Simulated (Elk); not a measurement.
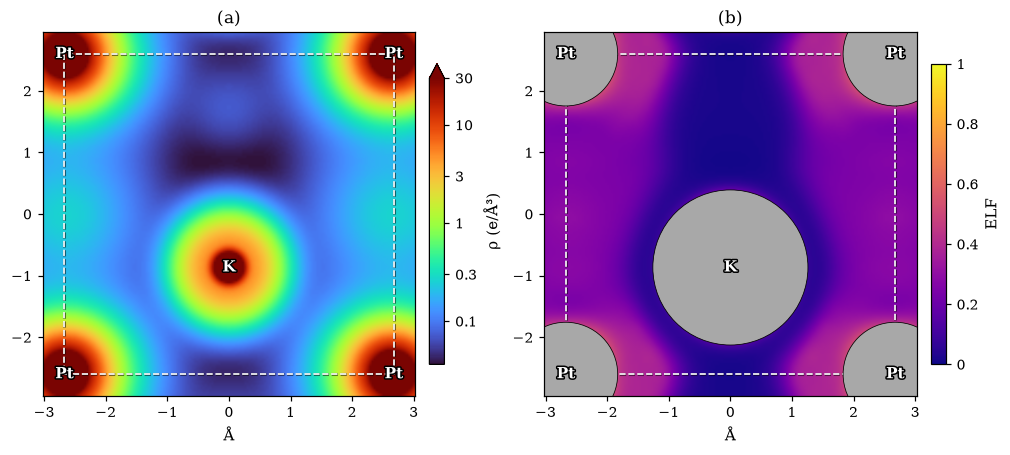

The picture shows: KPt. (a) electron density; (b) ELF on the (110) plane of the conventional cell. Grey discs cover the atomic cores in the ELF map.

Space group P-6m2; a structure from a database of computed crystals, not necessarily the ambient phase.

The calculation used Kohn-Sham DFT of a periodic cell, PBE, APW+lo converged in Elk 11.2.3 (patched build).

```
Pt K
1.0
     3.00085    0.00000    0.00000
    -1.50042    2.59881    0.00000
     0.00000    0.00000    5.34558
Pt K
1 1
Direct
  0.66667 0.33333 0.00000
  0.00000 0.00000 0.50000
```

> Read the bonding off the picture.

The plane passes through Pt and K nuclei.
K–Pt (3.19 Å): ρ at the midpoint is about 0.14 e/Å³, with its minimum of 0.12 e/Å³ about 1.4 Å from K; the ELF is about 0.15 at the midpoint; no localised pair shows between them.
Between the atoms the lowest density in this plane is 0.04 e/Å³.

Cost: the PBE single point behind this (2 atoms in its input) took 3.1 min of wall time on 4 threads of Arm Neoverse N1. The command was `OMP_NUM_THREADS=4 elk`. The host was shared with other jobs, which can slow a run.
